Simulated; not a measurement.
# NaP (P2_12_12_1): V_P (site 2), q = 0

Aim: the structure, spin and electronic states of V_P (site 2) in NaP (P2_12_12_1) with charge 0. The model is a cell of 64 host atoms with 1 P taken out.

Main program and level: unnamed code; plane-wave PAW DFT, PBEsol; relaxation and single points of a defect supercell.

## Step 1: Starting point

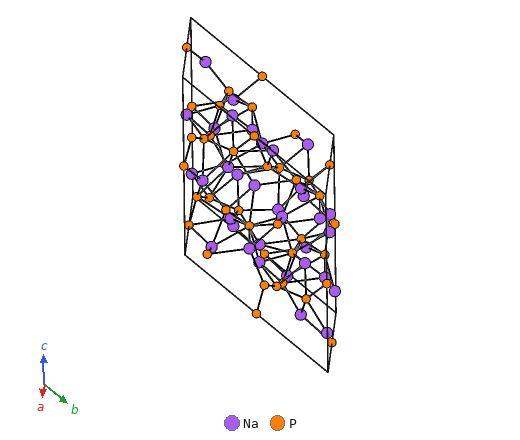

The cell as given, slightly off an axis (sodium purple, phosphorus orange). Some periodic images of atoms are drawn too.

The cell holds 63 atoms: 32 Na and 31 P. Cell: a = 12.979 Å, b = 12.979 Å, c = 12.979 Å, α = 128.8°, β = 125.0°, γ = 78.4°. It derives from NaP (space group P2_12_12_1). Nearest the centre at fractional (0.469, 0.482, 0.334): P37 at 2.22 Å, P34 at 2.25 Å, Na19 at 2.96 Å, Na4 at 2.97 Å, Na3 at 2.99 Å, Na22 at 3.04 Å, Na32 at 3.06 Å, Na5 at 3.48 Å.

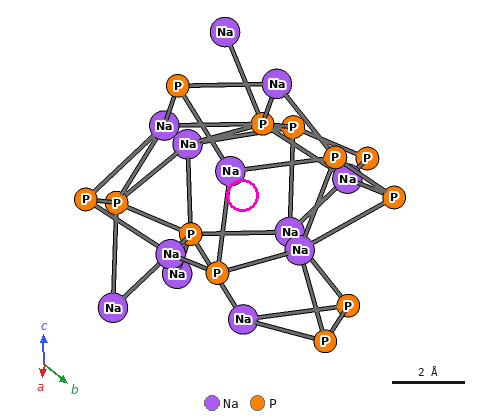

The atoms within 5 Å of the centre. A ring marks the centre wherever it is empty.

The host's dielectric constants go in as inputs: (10.88, 7.25, 7.20) for the electrons alone, (16.23, 16.62, 12.17) with the ions, computed on the host (DFPT, PBEsol).

The cell's shortest repeat is 11.2 Å.

The total moment is held at 1 μB.

## Step 2: Relaxation, PBEsol

Each atom starts 0.03 Å or so off its site in a random direction. Forces are taken at the zone centre alone. The electron count is odd, so at least one spin is unpaired; this run locks the moment at 1 μB.

The input, q0_M1.relax/input.yaml:

```yaml
crystal:
  lattice:
    - [-5.604331, 5.98992854, 10.05757802]
    - [5.604331, -5.98992854, 10.05757802]
    - [5.604331, 5.98992854, -10.05757802]
  atoms:
    - { symbol: Na, position: [0.02462326, 0.2807292, 0.58828732] }
    - { symbol: Na, position: [0.02462326, 0.7807292, 0.08828732] }
    - { symbol: Na, position: [0.52462326, 0.2807292, 0.08828732] }
    - { symbol: Na, position: [0.52462326, 0.7807292, 0.58828732] }
    - { symbol: Na, position: [0.22537674, 0.31366406, 0.25610594] }
    - { symbol: Na, position: [0.22537674, 0.81366406, 0.75610594] }
    - { symbol: Na, position: [0.72537674, 0.31366406, 0.75610594] }
    - { symbol: Na, position: [0.72537674, 0.81366406, 0.25610594] }
    - { symbol: Na, position: [0.30755812, 0.4692708, 0.99389406] }
    - { symbol: Na, position: [0.30755812, 0.9692708, 0.49389406] }
    - { symbol: Na, position: [0.80755812, 0.4692708, 0.49389406] }
    - { symbol: Na, position: [0.80755812, 0.9692708, 0.99389406] }
    - { symbol: Na, position: [0.44244188, 0.43633594, 0.66171268] }
    - { symbol: Na, position: [0.44244188, 0.93633594, 0.16171268] }
    - { symbol: Na, position: [0.94244188, 0.43633594, 0.16171268] }
    - { symbol: Na, position: [0.94244188, 0.93633594, 0.66171268] }
    - { symbol: Na, position: [0.01642981, 0.26673614, 0.864826] }
    - { symbol: Na, position: [0.01642981, 0.76673614, 0.364826] }
    - { symbol: Na, position: [0.51642981, 0.26673614, 0.364826] }
    - { symbol: Na, position: [0.51642981, 0.76673614, 0.864826] }
    - { symbol: Na, position: [0.23357019, 0.0983962, 0.75030633] }
    - { symbol: Na, position: [0.23357019, 0.5983962, 0.25030633] }
    - { symbol: Na, position: [0.73357019, 0.0983962, 0.25030633] }
    - { symbol: Na, position: [0.73357019, 0.5983962, 0.75030633] }
    - { symbol: Na, position: [0.09808986, 0.48326386, 0.49969367] }
    - { symbol: Na, position: [0.09808986, 0.98326386, 0.99969367] }
    - { symbol: Na, position: [0.59808986, 0.48326386, 0.99969367] }
    - { symbol: Na, position: [0.59808986, 0.98326386, 0.49969367] }
    - { symbol: Na, position: [0.15191014, 0.1516038, 0.385174] }
    - { symbol: Na, position: [0.15191014, 0.6516038, 0.885174] }
    - { symbol: Na, position: [0.65191014, 0.1516038, 0.885174] }
    - { symbol: Na, position: [0.65191014, 0.6516038, 0.385174] }
    - { symbol: P, position: [0.45460435, 0.03949736, 0.02817714] }
    - { symbol: P, position: [0.45460435, 0.53949736, 0.52817714] }
    - { symbol: P, position: [0.95460435, 0.03949736, 0.52817714] }
    - { symbol: P, position: [0.95460435, 0.53949736, 0.02817714] }
    - { symbol: P, position: [0.29539565, 0.32357279, 0.08489301] }
    - { symbol: P, position: [0.29539565, 0.82357279, 0.58489301] }
    - { symbol: P, position: [0.79539565, 0.32357279, 0.58489301] }
    - { symbol: P, position: [0.79539565, 0.82357279, 0.08489301] }
    - { symbol: P, position: [0.48867978, 0.21050264, 0.66510699] }
    - { symbol: P, position: [0.48867978, 0.71050264, 0.16510699] }
    - { symbol: P, position: [0.98867978, 0.21050264, 0.16510699] }
    - { symbol: P, position: [0.98867978, 0.71050264, 0.66510699] }
    - { symbol: P, position: [0.26132022, 0.42642721, 0.72182286] }
    - { symbol: P, position: [0.26132022, 0.92642721, 0.22182286] }
    - { symbol: P, position: [0.76132022, 0.42642721, 0.22182286] }
    - { symbol: P, position: [0.76132022, 0.92642721, 0.72182286] }
    - { symbol: P, position: [0.46935473, 0.48192612, 0.33431897] }
    - { symbol: P, position: [0.46935473, 0.98192612, 0.83431897] }
    - { symbol: P, position: [0.96935473, 0.48192612, 0.83431897] }
    - { symbol: P, position: [0.96935473, 0.98192612, 0.33431897] }
    - { symbol: P, position: [0.28064527, 0.11496424, 0.01257139] }
    - { symbol: P, position: [0.28064527, 0.61496424, 0.51257139] }
    - { symbol: P, position: [0.78064527, 0.11496424, 0.51257139] }
    - { symbol: P, position: [0.78064527, 0.61496424, 0.01257139] }
    - { symbol: P, position: [0.35239285, 0.26807388, 0.73742861] }
    - { symbol: P, position: [0.35239285, 0.76807388, 0.23742861] }
    - { symbol: P, position: [0.85239285, 0.26807388, 0.23742861] }
    - { symbol: P, position: [0.85239285, 0.76807388, 0.73742861] }
    - { symbol: P, position: [0.39760715, 0.13503576, 0.41568103] }
    - { symbol: P, position: [0.39760715, 0.63503576, 0.91568103] }
    - { symbol: P, position: [0.89760715, 0.13503576, 0.91568103] }
    - { symbol: P, position: [0.89760715, 0.63503576, 0.41568103] }
  supercell: [1, 1, 1]
  defects: [{ vacancy: 48 }]
basis:
  ecutwfc: 420
  xc_grid: 2
hamiltonian:
  xc: pbesol
kpoints:
  mp_grid: { grid: [1, 1, 1] }
magnetization:
  spin_polarized: true
  initial_magnetization: 1
  spin_locking: { lock_magnetization: hard }
scf:
  occupations: { method: fixed }
  max_iter: 100
output:
  forces: true
  charged_corrections:
    epsilon: [10.88, 7.25, 7.2]
    static_epsilon: [16.23, 16.62, 12.17]
relax:
  f_tol: 0.02
  max_steps: 80
  random_displacement: { amplitude: 0.03, seed: 3620 }
checkpoint:
  write: "../q0_M1.relax.run"
  compress: false
  write_wavefunctions: true
  write_every: 100000
```

The run is started by

```bash
$ dft run input.yaml --threads 4 --pin off --max-ram 6594MiB --backend cpu --events-out ev --progress --plain --runs-dir out
```

Numbers of over 12 decimals in the logs are rounded to 6 here.

The log of the run:

```text
[... repeated set-up lines and file paths are left out, and long positions are rounded to six places ...]
Engine: dft, aarch64-unknown-linux-gnu
Pseudopotentials: kind: paw
Pseudopotential: Na, paw, valence charge 9, recommended cutoff 420 eV (normal), Na.paw
Pseudopotential: P, paw, valence charge 5, recommended cutoff 420 eV (normal), P.paw
Functional definition: PBEsol
  exchange = pbesol_x
  correlation = pbesol_c
Crystal: 63 atoms, lattice volume = 1350.513 Å³
Basis set: ecut = 420 eV, 26439 PW (Γ), exchange–correlation on 180×180×180 points (8 copies of the dense FFT grid, shifted against one another)
Bands: 285, of which v1, the nominal top of the filled ones, is band 222 counted from 1 (221 counted from 0)
Symmetry: 1 space group operations
k-points: 1
Non-local potential: Na, projectors of the file, l = 0: 3, l = 1: 2, l = 2: 1
Non-local potential: P, projectors of the file, l = 0: 2, l = 1: 2, l = 2: 2
PAW form: soft (Blöchl's): semilocal exchange-correlation on the pseudo side does not see the compensation charge
PAW frozen core: Na, regenerated for the run's functional, and the local potential with it (the file was generated under x = pbe(κ = 0.804, μ = 0.219515), c = pbe(β = 0.066725))
PAW frozen core: P, regenerated for the run's functional, and the local potential with it (the file was generated under x = pbe(κ = 0.804, μ = 0.219515), c = pbe(β = 0.066725))
PAW one-centre angular grid: Na, 110 points (default); XC on 64 Gauss nodes
PAW one-centre angular grid: P, 110 points (default); XC on 64 Gauss nodes
Initial density: superposition of atomic densities (chi_scale 0.1, normalization cell, long waves kept (reshape's long-wave potential 0.13 eV rms))
Starting moments: Σ|m| = 1 μB on 63 of 63 sites
Initial wavefunctions: pseudopotential atomic-orbital guess
Functional: x = pbesol(κ = 0.804, μ = 0.123457), c = pbesol(β = 0.046)
SCF iter   1: F=—  HF=-70197.165638 eV  |F-HF|=—  |Δ(HF+E_count)|=         —  Δρ=1.85e-2 (↑1.72e-2 ↓1.85e-2)  dr2=1.71e1  dr2_m=2.67e-2  M=1.000 μB ∫|m|=1.016 μB  β_m=0.30  ethr=3.10e-3  ⟨swp⟩=6.0  Hψ=1682  notcnv=0  defer=120
preconditioner: auto → Resta (q_TF=auto, 2.266 Å⁻¹)  ε∞=3.8  [insulator: Δε(μ)=0.230 eV  Ē_g=8.313 eV  n_scr=270 (ndim 8)  ℏωp=13.8 eV  f_vac=0.000  ε∞_Penn≈3.8]
spin=Collinear: Resta preconditioning applied to the charge; magnetization (m = ρ↑ − ρ↓) channel mixes plain (no charge-response kernel on spin).
SCF iter   2: F=—  HF=-70193.736779 eV  |F-HF|=—  |Δ(HF+E_count)|=    3.43e0  Δρ=1.22e-2 (↑1.12e-2 ↓1.22e-2)  dr2=6.72e0  dr2_m=2.54e-2  M=1.000 μB ∫|m|=1.029 μB  β_m=0.54  ethr=3.10e-3  ⟨swp⟩=2.5  Hψ=599  notcnv=0  defer=121
SCF iter   3: F=—  HF=-70191.972817 eV  |F-HF|=—  |Δ(HF+E_count)|=    1.76e0  Δρ=2.85e-3 (↑2.85e-3 ↓2.81e-3)  dr2=5.40e-1  dr2_m=2.25e-3  M=1.000 μB ∫|m|=1.110 μB  β_m=0.66  ethr=1.52e-3  ⟨swp⟩=3.0  Hψ=840  notcnv=0  defer=123
SCF iter   4: F=—  HF=-70191.919464 eV  |F-HF|=—  |Δ(HF+E_count)|=   5.34e-2  Δρ=1.11e-3 (↑1.02e-3 ↓1.11e-3)  dr2=1.02e-1  dr2_m=4.03e-4  M=1.000 μB ∫|m|=1.132 μB  β_m=0.71  ethr=1.22e-4  ⟨swp⟩=3.0  Hψ=708  notcnv=0  defer=123
SCF iter   5: F=—  HF=-70191.925888 eV  |F-HF|=—  |Δ(HF+E_count)|=   6.42e-3  Δρ=3.73e-4 (↑3.00e-4 ↓3.73e-4)  dr2=1.49e-2  dr2_m=9.53e-5  M=1.000 μB ∫|m|=1.143 μB  β_m=0.72  ethr=2.30e-5  ⟨swp⟩=3.0  Hψ=680  notcnv=0  defer=123
SCF iter   6: F=—  HF=-70191.927509 eV  |F-HF|=—  |Δ(HF+E_count)|=   1.62e-3  Δρ=1.82e-4 (↑1.65e-4 ↓1.82e-4)  dr2=3.28e-3  dr2_m=9.66e-6  M=1.000 μB ∫|m|=1.144 μB  β_m=0.81  ethr=3.36e-6  ⟨swp⟩=3.0  Hψ=669  notcnv=0  defer=123
SCF iter   7: F=—  HF=-70191.929313 eV  |F-HF|=—  |Δ(HF+E_count)|=   1.80e-3  Δρ=6.50e-5 (↑6.01e-5 ↓6.50e-5)  dr2=5.60e-4  dr2_m=1.52e-6  M=1.000 μB ∫|m|=1.144 μB  β_m=0.76  ethr=7.41e-7  ⟨swp⟩=2.0  Hψ=711  notcnv=0  defer=123
SCF iter   8: F=—  HF=-70191.929335 eV  |F-HF|=—  |Δ(HF+E_count)|=   2.25e-5  Δρ=1.81e-5 (↑1.70e-5 ↓1.81e-5)  dr2=4.11e-5  dr2_m=2.27e-7  M=1.000 μB ∫|m|=1.144 μB  β_m=0.83  ethr=1.26e-7  ⟨swp⟩=3.0  Hψ=605  notcnv=0  defer=123
SCF iter   9: F=—  HF=-70191.929343 eV  |F-HF|=—  |Δ(HF+E_count)|=   8.09e-6  Δρ=8.33e-6 (↑7.74e-6 ↓8.33e-6)  dr2=1.19e-5  dr2_m=3.46e-8  M=1.000 μB ∫|m|=1.143 μB  β_m=0.86  ethr=2.26e-9  ⟨swp⟩=5.0  Hψ=1664  notcnv=0
SCF iter  10: F=-70191.929343 eV  HF=-70191.929344 eV  |F-HF|=9.75e-7  |Δ(HF+E_count)|=   7.86e-7  Δρ=3.50e-6 (↑3.28e-6 ↓3.50e-6)  dr2=1.99e-6  dr2_m=3.70e-9  M=1.000 μB ∫|m|=1.143 μB  ethr=2.26e-9  ⟨swp⟩=4.0  Hψ=1465  notcnv=0
SCF 1 converged in 10 iterations: F = -70191.929343 eV  dr2 = 1.99e-6
  greatest PAW one-centre occupation: 0.999 electrons in one spin orbital (limit 2), on the Na atom at site 2 (counted from 0), in its partial waves of l = 0
relax step   1: F+E_penalty+E_count = -70191.92934323 eV  Δ(F+E_penalty+E_count) = +0.000e0 eV  max|allowed force component| = 6.132e-1 eV/Å  Δτ_max = 0.0000 Å  (10 SCF iters, dr2 threshold 1.00e-5 eV, accepted)
[... the SCF cycles and remarks between the steps are left out from here to the last step ...]
relax step   2: F+E_penalty+E_count = -70192.24228070 eV  Δ(F+E_penalty+E_count) = -3.129e-1 eV  max|allowed force component| = 3.177e-1 eV/Å  Δτ_max = 0.1715 Å  (6 SCF iters, dr2 threshold 2.35e-5 eV, accepted)
relax step   3: F+E_penalty+E_count = -70192.32609216 eV  Δ(F+E_penalty+E_count) = -8.381e-2 eV  max|allowed force component| = 8.601e-2 eV/Å  Δτ_max = 0.2000 Å  (7 SCF iters, dr2 threshold 6.31e-6 eV, accepted)
relax step   4: F+E_penalty+E_count = -70192.33972940 eV  Δ(F+E_penalty+E_count) = -1.364e-2 eV  max|allowed force component| = 6.298e-2 eV/Å  Δτ_max = 0.0981 Å  (8 SCF iters, dr2 threshold 5.42e-7 eV, accepted)
SCF iter   1: F=—  HF=-70192.347845 eV  |F-HF|=—  |Δ(HF+E_count)|=         —  Δρ=5.90e-4 (↑5.48e-4 ↓5.90e-4)  dr2=1.29e-2  dr2_m=3.36e-5  M=1.000 μB ∫|m|=1.136 μB  β_m=0.30  ethr=2.74e-5  ⟨swp⟩=6.0  Hψ=1093  notcnv=0  defer=123
SCF iter   2: F=—  HF=-70192.345913 eV  |F-HF|=—  |Δ(HF+E_count)|=   1.93e-3  Δρ=4.29e-4 (↑3.97e-4 ↓4.29e-4)  dr2=6.46e-3  dr2_m=1.88e-5  M=1.000 μB ∫|m|=1.136 μB  β_m=0.65  ethr=2.92e-6  ⟨swp⟩=2.0  Hψ=678  notcnv=0  defer=123
SCF iter   3: F=—  HF=-70192.344042 eV  |F-HF|=—  |Δ(HF+E_count)|=   1.87e-3  Δρ=4.20e-5 (↑4.07e-5 ↓4.20e-5)  dr2=1.65e-4  dr2_m=4.99e-7  M=1.000 μB ∫|m|=1.136 μB  β_m=0.66  ethr=1.46e-6  ⟨swp⟩=2.0  Hψ=827  notcnv=0  defer=123
SCF iter   4: F=—  HF=-70192.344015 eV  |F-HF|=—  |Δ(HF+E_count)|=   2.68e-5  Δρ=1.84e-5 (↑1.69e-5 ↓1.84e-5)  dr2=2.19e-5  dr2_m=1.15e-7  M=1.000 μB ∫|m|=1.136 μB  β_m=0.80  ethr=3.72e-8  ⟨swp⟩=3.0  Hψ=679  notcnv=0  defer=123
SCF iter   5: F=—  HF=-70192.344919 eV  |F-HF|=—  |Δ(HF+E_count)|=   9.03e-4  Δρ=6.55e-6 (↑6.04e-6 ↓6.55e-6)  dr2=6.12e-6  dr2_m=1.04e-8  M=1.000 μB ∫|m|=1.136 μB  β_m=0.81  ethr=4.94e-9  ⟨swp⟩=3.0  Hψ=629  notcnv=0  defer=122
SCF iter   6: F=—  HF=-70192.344919 eV  |F-HF|=—  |Δ(HF+E_count)|=   1.34e-8  Δρ=2.50e-6 (↑1.99e-6 ↓2.50e-6)  dr2=8.95e-7  dr2_m=4.64e-9  M=1.000 μB ∫|m|=1.136 μB  β_m=0.77  ethr=1.38e-9  ⟨swp⟩=2.5  Hψ=620  notcnv=0  defer=122
SCF iter   7: F=—  HF=-70192.344919 eV  |F-HF|=—  |Δ(HF+E_count)|=   2.01e-8  Δρ=9.93e-7 (↑8.23e-7 ↓9.93e-7)  dr2=1.17e-7  dr2_m=7.13e-10  M=1.000 μB ∫|m|=1.136 μB  β_m=0.79  ethr=2.02e-10  ⟨swp⟩=3.0  Hψ=673  notcnv=0  defer=122
SCF iter   8: F=-70192.344919 eV  HF=-70192.344919 eV  |F-HF|=3.75e-9  |Δ(HF+E_count)|=   1.02e-8  Δρ=3.38e-7 (↑3.19e-7 ↓3.38e-7)  dr2=1.40e-8  dr2_m=4.79e-11  M=1.000 μB ∫|m|=1.136 μB  ethr=2.26e-11  ⟨swp⟩=4.5  Hψ=1246  notcnv=0
SCF 5 converged in 8 iterations: F = -70192.344919 eV  dr2 = 1.40e-8
relax step   5: F+E_penalty+E_count = -70192.34491873 eV  Δ(F+E_penalty+E_count) = -5.189e-3 eV  max|allowed force component| = 1.574e-2 eV/Å  Δτ_max = 0.0321 Å  (8 SCF iters, accepted)
NSCF: frozen V_eff on 1 k-points
the band table was solved once a step of the walk had ended and its energy, with any forces and stress, was formed, with the checks that follow a solve (2587 applications of the Hamiltonian). They found nothing against the state; [...]
SCF converged after 8 iterations
Stability checked in part: among states of this total moment the steps that led to this state did not find it unstable. No probe was made; neither looks for a lower state of another moment (fixed_total_moment; see scf.lower_state_search)
Magnetization: 1.0000 μB (222.0000 up, 221.0000 down)
Absolute magnetization: 1.1383 μB (∫|ρ↑−ρ↓|, with the PAW one-centre terms)
Spin contamination: 0.0030 ħ² per cell (⟨S²⟩ above its minimum at these occupations)
Per-site moments (μB) at R_I (Å): [(0.000112185, 1.194576), (0.000846823, 1.181497), (0.000320142, 1.150055), [... 60 left out ...]
Free energy (F): -70192.344919 eV
Harris-Foulkes:  -70192.344919 eV  (|F-HF|=3.75e-9)
Internal energy: -70192.344919 eV  (E = F + TS)
E sigma→0 (E₀):  -70192.344919 eV
Fermi energy:    5.020876 (↑ 5.020876, ↓ 4.667874) eV
--- Per-component energies (eV) ---
  E_band       = -6708.039695
  E_kinetic    = 6052.541540
  E_local      = -44761.555994  (includes V_loc(G=0)·N_el)
  E_nonlocal   = 4765.055674
  E_hartree    = 16097.980627
  E_xc         = -3126.648053
  E_vxc        = -3479.563558  (∫ρ·V_xc dr)
  E_paw        = -25285.714694  (= ΣΔE_a)
  E_vpaw       = -1480.479153  (= ΣTr[D̂ρ^β])
  E_aug_tail   = -0.000744  (compensation charges beyond the density's cutoff)
  E_ewald      = -23937.182453
  E_core_change = 3.179179  (= ΣΔE_core)
  E_smearing   = -0.000000  (= −TS)
  E_closure    = -0.000000  (closes the sum)
  Σ components = -70192.344919   (vs F -70192.344919, Δ=0.00e0)
--- Forces (eV/Å), atoms counted from 1 ---
  atom   1  Na    -0.00128783     0.00194223     0.00403246
  atom   2  Na     0.00359906    -0.00099413    -0.00103332
  atom   3  Na    -0.00399915    -0.00010115     0.00080182
  atom   4  Na    -0.00364761    -0.00161830     0.00475539
  atom   5  Na    -0.00225137    -0.00414914    -0.00431478
  [... 3 atoms left out ...]
  atom   9  Na    -0.00072577     0.00058327    -0.00122317
  [... 1 atom left out ...]
  atom  11  Na    -0.00594261    -0.00027006     0.00379752
  [... 7 atoms left out ...]
  atom  19  Na     0.00306539     0.00620796     0.00206643
  [... 2 atoms left out ...]
  atom  22  Na    -0.00314463    -0.00788326     0.00100282
  [... 9 atoms left out ...]
  atom  32  Na    -0.00056245     0.00067913     0.00353408
  [... 1 atom left out ...]
  atom  34  P     -0.00068310     0.01400989    -0.00188995
  [... 2 atoms left out ...]
  atom  37  P      0.00225065    -0.00746794     0.00142429
  [... 26 atoms left out ...]
  max |Σ_I F_I| component: 4.35e-5 eV/Å
--- Band table (eV) ---
  k-point 0 ↑: bands = ["-47.2912", "-47.1041", "-47.1006", "-47.0788", [... 277 left out ...] "9.8727", "9.9013", "10.0214", "10.0669"]
  k-point 0 ↓: bands = ["-47.2910", "-47.1033", "-47.1005", "-47.0788", [... 277 left out ...] "9.8917", "9.9167", "10.0363", "10.0801"]
--- Relaxed structure (5 steps of the walk, 5 accepted, 0 SCFs on fresh bases) ---
  F+E_penalty+E_count = -70192.34491873 eV   max|allowed force component| = 1.574e-2 eV/Å
  atoms:
    - { symbol: Na, position: [0.025449, 0.274495, 0.580788] }
    - { symbol: Na, position: [0.028580, 0.773795, 0.084434] }
    - { symbol: Na, position: [0.513576, 0.284545, 0.076876] }
    - { symbol: Na, position: [0.533761, 0.788423, 0.615957] }
    - { symbol: Na, position: [0.221542, 0.328513, 0.255035] }
    [... 3 atoms left out ...]
    - { symbol: Na, position: [0.286804, 0.463074, 0.976686] }
    [... 1 atom left out ...]
    - { symbol: Na, position: [0.837616, 0.471901, 0.514825] }
    [... 7 atoms left out ...]
    - { symbol: Na, position: [0.502808, 0.283563, 0.355885] }
    [... 2 atoms left out ...]
    - { symbol: Na, position: [0.243418, 0.591899, 0.261552] }
    [... 9 atoms left out ...]
    - { symbol: Na, position: [0.660993, 0.657673, 0.395346] }
    [... 1 atom left out ...]
    - { symbol: P, position: [0.449428, 0.550191, 0.533592] }
    [... 2 atoms left out ...]
    - { symbol: P, position: [0.298535, 0.325131, 0.085508] }
    [... 26 atoms left out ...]
```

Elapsed: 83 s, on 4 threads of Arm Neoverse V2, shared host; peak memory 2.5 GiB; 5.4 min of CPU time.

[end of part 1 of 2]

[Logs are printed without paths, hosts, clocks, repeated set-up lines and the standing remarks that a program may print on its own settings, such as how far it seeks lower states.]

[Hosts, paths, dates, database ids (printed as entryN), source tags and the programs' standing remarks are cut or masked in the printed files.]

[A defect's name tells the site on which it was built; relaxed atoms can leave that site.]

[For some hosts the program warned that the k-mesh of the response run may be too coarse for force constants and the static dielectric constant; such warnings are not shown here.]
